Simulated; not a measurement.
**Run report: AgI, single-point calculation**

System: AgI (P6₃mc, 4 atoms in the cell).
Method: DFT, LDA, all-electron LAPW, scalar-relativistic; levels at fixed fractional wave vectors of a strained or displaced cell, no spin polarisation.

The structure derives from an entry of the Crystallography Open Database. It belongs to a series of runs on one base structure; here: film at in-plane strain +0.02. Figures and captions count atoms from 1; the log counts them from 0 in places.

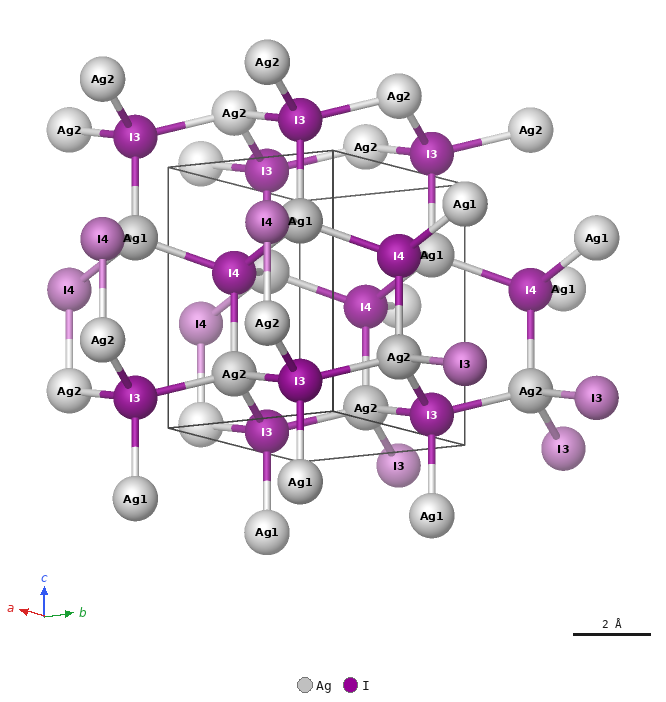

The structure as given in the input (ball-and-stick view of the cell of the calculation, repeated 2 × 2 × 1, seen at an oblique angle; neighbours outside the cell are drawn fainter; atoms are numbered from 1 in the order of the input).

Input file
```yaml
crystal:
  lattice:
    - [4.57468948523, 0.0, 0.0]
    - [-2.28734474262, 3.96179730864, 0.0]
    - [0.0, 0.0, 7.16675212901]
  atoms:
    - { symbol: Ag, position: [0.666666666667, 0.333333333333, 0.621622011222] }
    - { symbol: Ag, position: [0.333333333333, 0.666666666667, 0.121622011222] }
    - { symbol: I, position: [0.666666666667, 0.333333333333, 0.008377988778] }
    - { symbol: I, position: [0.333333333333, 0.666666666667, 0.508377988778] }
kpoints:
  mp_grid: { grid: [6, 6, 4] }
scf:
  occupations: { method: fixed }
  convergence: { dr2_threshold: 1.0e-10 }
hamiltonian:
  xc: lda
  pseudopotentials: { kind: all_electron, lapw: { basis_error: 0.0005 } }
output:
  forces: true
  stress: true
  eigenstates:
    kpoints:
      - [0.0, 0.0, 0.0]
      - [0.0, 0.0, -0.5]
      - [-0.5, 0.0, 0.0]
      - [-0.5, 0.5, 0.0]
      - [0.0, -0.5, 0.0]
      - [-0.5, 0.0, -0.5]
      - [-0.5, 0.5, -0.5]
      - [0.0, -0.5, -0.5]
  eigenvalues: true
```

Launch command:
```bash
dft run input.yaml --threads 1 --pin off --max-ram 3072MiB --backend cpu --events-out ev --progress --plain --runs-dir out
```

Log
```
LAPW: plane waves up to 8.574 Å⁻¹, error target 5.0e-4 eV per atom; small_component_spin mean_spin; Ag in spheres of 1.394 Å, 29 of its electrons in bands, Dirac shells []; I in spheres of 1.370 Å, 25 of its electrons in bands, Dirac shells [] (how accurate: hamiltonian.pseudopotentials.lapw.basis_error, Limitations)
Engine: dft, x86_64-unknown-linux-gnu
Pseudopotentials: kind: all_electron
Pseudopotential: Ag, LAPW, valence charge 29, lapw/all_electron/scalar/gaussian/Ag, Koelling and Harmon's equation, gaussian nucleus
Pseudopotential: I, LAPW, valence charge 25, lapw/all_electron/scalar/gaussian/I, Koelling and Harmon's equation, gaussian nucleus
Functional definition: SPW92
  exchange = slater_x
  correlation = pw_c
davidson cushion auto → on  (no smearing: the cushion is to keep the highest requested band from converging to the state above it; pin scf.eigensolver.cushion to override)
Crystal: 4 atoms, lattice volume = 129.890 Å³
Basis set: ecut = 280.10926081446985 eV, 1411 PW (Γ), exchange–correlation at level 2
Bands: 65, of which v1, the nominal top of the filled ones, is band 54 counted from 1 (53 counted from 0)
Symmetry: 12 space group operations
Space group: P63mc (ITA 186), of the structure as read, at distance tolerance 5.1e-5 Å
k-points: 21 of 144 (time reversal used)
Non-local potential: Ag, projectors of the file, none
Non-local potential: I, projectors of the file, none
Initial density: superposition of atomic densities (chi_scale 0.1, normalization cell, long waves kept (reshape's long-wave potential 0.00 eV rms))
Initial wavefunctions: plane waves of lowest kinetic energy (no species holds an atomic orbital)
Functional: x = slater, c = lda
iter 1 solved again at ethr=1.91e-4 eV; its pass at ethr=1.00e-1 eV (dr2=2.06e-1 eV) is discarded
SCF iter   1: F=—  HF=-676018.907449 eV  |F-HF|=—  |Δ(HF+E_count)|=         —  Δρ=1.16e-2  dr2=2.09e-1  ethr=1.91e-4  ⟨swp⟩=3.0  Hψ=8649  notcnv=0
preconditioner: auto → Resta (q_TF=auto, 2.646 Å⁻¹)  ε∞=4.5  [insulator: Δε(μ)=0.928 eV  Ē_g=10.512 eV  n_scr=36 (ndim 8)  ℏωp=19.5 eV  f_vac=0.287  ε∞_Penn≈4.5]
SCF iter   2: F=—  HF=-676018.734775 eV  |F-HF|=—  |Δ(HF+E_count)|=   1.73e-1  Δρ=5.07e-3  dr2=3.67e-2  ethr=1.91e-4  ⟨swp⟩=3.0  Hψ=4282  notcnv=0
SCF iter   3: F=—  HF=-676018.686236 eV  |F-HF|=—  |Δ(HF+E_count)|=   4.85e-2  Δρ=4.28e-3  dr2=2.74e-2  ethr=3.40e-5  ⟨swp⟩=2.1  Hψ=4141  notcnv=0
iter 4 solved again at ethr=2.29e-6 eV; its pass at ethr=2.53e-5 eV (dr2=2.47e-3 eV) is discarded
SCF iter   4: F=—  HF=-676018.678560 eV  |F-HF|=—  |Δ(HF+E_count)|=         —  Δρ=1.14e-3  dr2=2.46e-3  ethr=2.29e-6  ⟨swp⟩=2.0  Hψ=7140  notcnv=0
the basis was enlarged: its passes take 159.0 KiB over the memory plan, 1 of 1 planned eigensolver slots
SCF iter   5: F=—  HF=-676018.678306 eV  |F-HF|=—  |Δ(HF+E_count)|=   2.55e-4  Δρ=2.19e-4  dr2=1.59e-4  ethr=2.28e-6  ⟨swp⟩=2.0  Hψ=4137  notcnv=0
SCF iter   6: F=—  HF=-676018.678284 eV  |F-HF|=—  |Δ(HF+E_count)|=   2.18e-5  Δρ=1.08e-4  dr2=2.45e-5  ethr=1.47e-7  ⟨swp⟩=3.0  Hψ=4275  notcnv=0
SCF iter   7: F=—  HF=-676018.678296 eV  |F-HF|=—  |Δ(HF+E_count)|=   1.25e-5  Δρ=4.20e-5  dr2=4.72e-6  ethr=2.27e-8  ⟨swp⟩=3.0  Hψ=4359  notcnv=0
SCF iter   8: F=—  HF=-676018.678300 eV  |F-HF|=—  |Δ(HF+E_count)|=   3.95e-6  Δρ=8.59e-6  dr2=2.34e-7  ethr=4.37e-9  ⟨swp⟩=3.7  Hψ=4477  notcnv=0
SCF iter   9: F=—  HF=-676018.678300 eV  |F-HF|=—  |Δ(HF+E_count)|=   1.14e-7  Δρ=3.15e-6  dr2=2.28e-8  ethr=2.16e-10  ⟨swp⟩=3.6  Hψ=4461  notcnv=0
SCF iter  10: F=—  HF=-676018.678300 eV  |F-HF|=—  |Δ(HF+E_count)|=    0.00e0  Δρ=5.92e-7  dr2=8.61e-10  ethr=2.11e-11  ⟨swp⟩=3.0  Hψ=4417  notcnv=0
SCF iter  11: F=—  HF=-676018.678300 eV  |F-HF|=—  |Δ(HF+E_count)|=  9.31e-10  Δρ=3.23e-7  dr2=1.65e-10  ethr=1.51e-11 (applied; sched 1.00e-12)  ⟨swp⟩=2.0  Hψ=4137  notcnv=0
SCF iter  12: F=-676018.678300 eV  HF=-676018.678300 eV  |F-HF|=3.49e-10  |Δ(HF+E_count)|=    0.00e0  Δρ=9.67e-8  dr2=1.89e-11  ethr=1.51e-11 (applied; sched 1.00e-12)  ⟨swp⟩=2.0  Hψ=4137  notcnv=0
SCF 1 converged in 12 iterations: F = -676018.678300 eV  dr2 = 1.89e-11
```

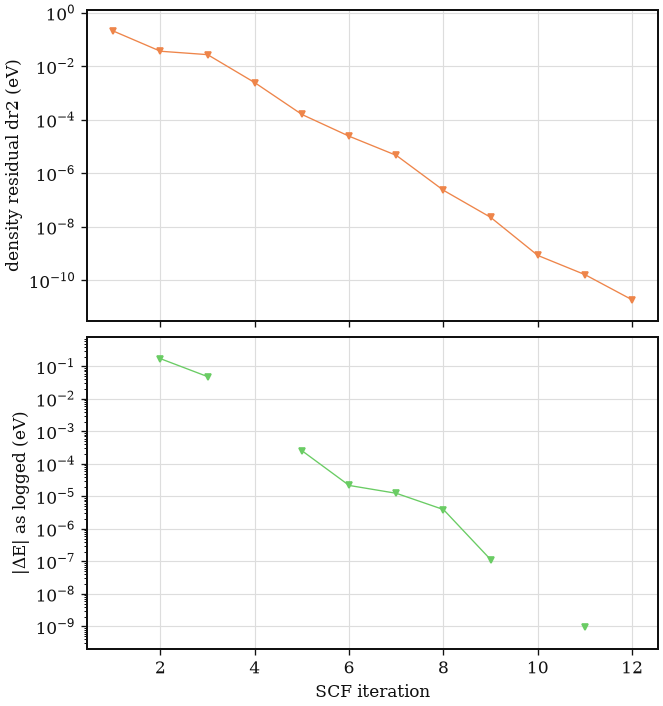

Convergence of the self-consistent field: density residual dr2 and size of the energy change against the SCF iteration. The residual falls at every step.

```
NSCF: frozen V_eff on 8 k-points
SCF converged after 12 iterations
Free energy (F): -676018.678300 eV
Harris-Foulkes:  -676018.678300 eV  (|F-HF|=3.49e-10)
Internal energy: -676018.678300 eV  (E = F + TS)
E sigma→0 (E₀):  -676018.678300 eV
Fermi energy:    8.653214 eV
--- Per-component energies (eV) ---
  E_band       = -10373.207827
  E_kinetic    = 711583.817474
  E_xc         = -17428.856261
  E_electrostatic = -1370173.639513  (all electrons and nuclei)
  E_smearing   = -0.000000  (= −TS)
  E_closure    = 0.000000  (closes the sum)
  E_atoms      = -676006.475339  (free atoms, spherical and without spin; not in F)
  Σ components = -676018.678300   (vs F -676018.678300, Δ=0.00e0)
  Basis errors (estimates in eV, not in F): energy 2.1e-4 per atom: plane waves 2.0e-4 (1.1e-4 summed), levels above the bands 0.0e0, relativity 3.6e-9, radial functions 1.7e-5, core shells 1.3e-8; eigenvalues (radial functions only) 5.1e-7; not estimated: angular momenta, meshes, grids; target (lapw.basis_error) 5.0e-4; muffin-tin radii Ag 1.394 Å, I 1.370 Å
--- Forces (eV/Å), atoms counted from 1 ---
  atom   1  Ag    -0.00000000    -0.00000000    -0.00027211
  atom   2  Ag     0.00000000     0.00000000    -0.00027211
  atom   3  I     -0.00000000    -0.00000000     0.00027214
  atom   4  I      0.00000000     0.00000000     0.00027214
  max |Σ_I F_I| component: 7.91e-8 eV/Å
--- Stress (GPa, compression-positive) ---
       -0.938973       0.000000       0.000000
        0.000000      -0.938973       0.000000
        0.000000       0.000000       0.008969
  P = ⅓ Tr σ = -0.6230 GPa (-6.230 kbar)
--- Band table (eV; the first three rows and the last of 21) ---
  k-point 0: bands = ["-345.5741", "-345.5741", "-345.5741", "-345.5741", "-345.5724", "-345.5724", "-345.5700", "-345.5700", "-345.5700", "-345.5700", "-165.9904", "-165.9904", "-113.1863", "-113.1863", "-113.1863", "-113.1863", "-113.1764", "-113.1764", "-81.9554", "-81.9554", "-45.5456", "-45.5456", "-45.5455", "-45.5455", "-45.5372", "-45.5370", "-36.2691", "-36.2691", "-36.2691", "-36.2691", "-36.2596", "-36.2592", "-36.2578", "-36.2578", "-36.2576", "-36.2576", "-4.5447", "-4.1713", "4.0869", "4.0869", "4.1945", "4.1976", "4.1976", "4.2156", "5.2621", "5.2621", "5.3956", "5.3956", "5.5499", "7.8508", "7.8508", "8.5586", "8.6532", "8.6532", "9.7671", "10.7923", "14.0748", "14.0748", "14.7898", "15.1190", "15.1190", "16.1240", "17.0105", "17.1963", "17.1963"]
  k-point 1: bands = ["-345.5741", "-345.5741", "-345.5741", "-345.5741", "-345.5724", "-345.5724", "-345.5700", "-345.5700", "-345.5700", "-345.5700", "-165.9904", "-165.9904", "-113.1863", "-113.1863", "-113.1863", "-113.1863", "-113.1764", "-113.1764", "-81.9554", "-81.9554", "-45.5456", "-45.5456", "-45.5455", "-45.5455", "-45.5372", "-45.5370", "-36.2691", "-36.2691", "-36.2691", "-36.2691", "-36.2595", "-36.2593", "-36.2577", "-36.2577", "-36.2576", "-36.2576", "-4.4922", "-4.2283", "4.0932", "4.0968", "4.0968", "4.1510", "4.1744", "4.1744", "5.2877", "5.2877", "5.3830", "5.3830", "5.9833", "7.8671", "7.9613", "7.9613", "8.5283", "8.5283", "10.5059", "10.8981", "14.1352", "14.1352", "14.1829", "14.8372", "14.8372", "15.3533", "17.0533", "17.6480", "17.6480"]
  k-point 2: bands = ["-345.5741", "-345.5741", "-345.5741", "-345.5741", "-345.5724", "-345.5724", "-345.5700", "-345.5700", "-345.5700", "-345.5700", "-165.9904", "-165.9904", "-113.1863", "-113.1863", "-113.1863", "-113.1863", "-113.1764", "-113.1764", "-81.9554", "-81.9554", "-45.5456", "-45.5456", "-45.5456", "-45.5456", "-45.5371", "-45.5371", "-36.2691", "-36.2691", "-36.2691", "-36.2691", "-36.2594", "-36.2594", "-36.2577", "-36.2577", "-36.2577", "-36.2577", "-4.3625", "-4.3625", "4.0556", "4.0556", "4.1291", "4.1291", "4.1291", "4.1291", "5.3417", "5.3417", "5.3417", "5.3417", "6.8813", "6.8813", "8.2377", "8.2377", "8.2377", "8.2377", "11.0495", "11.0495", "14.1836", "14.1836", "14.3918", "14.3918", "14.3918", "14.3918", "17.5771", "17.5771", "18.7979"]
  k-point 20: bands = ["-345.5741", "-345.5741", "-345.5741", "-345.5741", "-345.5724", "-345.5724", "-345.5700", "-345.5700", "-345.5700", "-345.5700", "-165.9904", "-165.9904", "-113.1863", "-113.1863", "-113.1863", "-113.1863", "-113.1764", "-113.1764", "-81.9554", "-81.9554", "-45.5456", "-45.5456", "-45.5456", "-45.5456", "-45.5371", "-45.5371", "-36.2693", "-36.2693", "-36.2693", "-36.2693", "-36.2593", "-36.2593", "-36.2577", "-36.2577", "-36.2576", "-36.2576", "-4.1209", "-4.1209", "4.0223", "4.0223", "4.3269", "4.3269", "4.5172", "4.5172", "5.2400", "5.2400", "5.5423", "5.5423", "5.6817", "5.6817", "6.4199", "6.4199", "7.5395", "7.5395", "12.5913", "12.5913", "14.2694", "14.2694", "14.2856", "14.2856", "16.7414", "16.7414", "16.7597", "16.7597", "19.7816"]
```

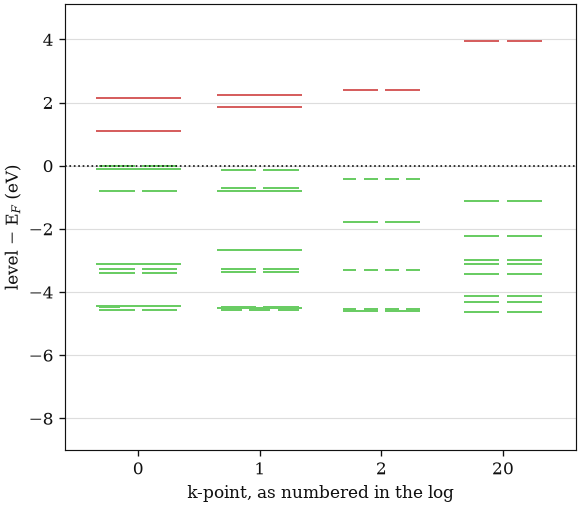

Kohn–Sham levels near the Fermi level (dotted) at the few k-points that the log prints; levels within 0.02 eV of each other stand side by side. Among these points the highest filled and lowest empty levels are 1.11 eV apart, which is the gap on the mesh.

Results in brief

| quantity | value |
| --- | --- |
| outcome | converged |
| space group (tolerance 0.01 Å) | P6₃mc (186) |
| electrons in bands (core shells apart) | 108 |
| free energy | −676018.6783 eV |
| Fermi energy | 8.653 eV |
| gap on the k-point mesh | 1.11 eV |
| pressure | −0.62 GPa |
| largest force (length of the vector) | under 0.001 eV/Å |
| hardware | 1 thread of Intel Xeon (Sapphire Rapids), 64 GiB of memory available, shared host |
| wall time | 70 s |
| peak memory | 0.57 GiB |
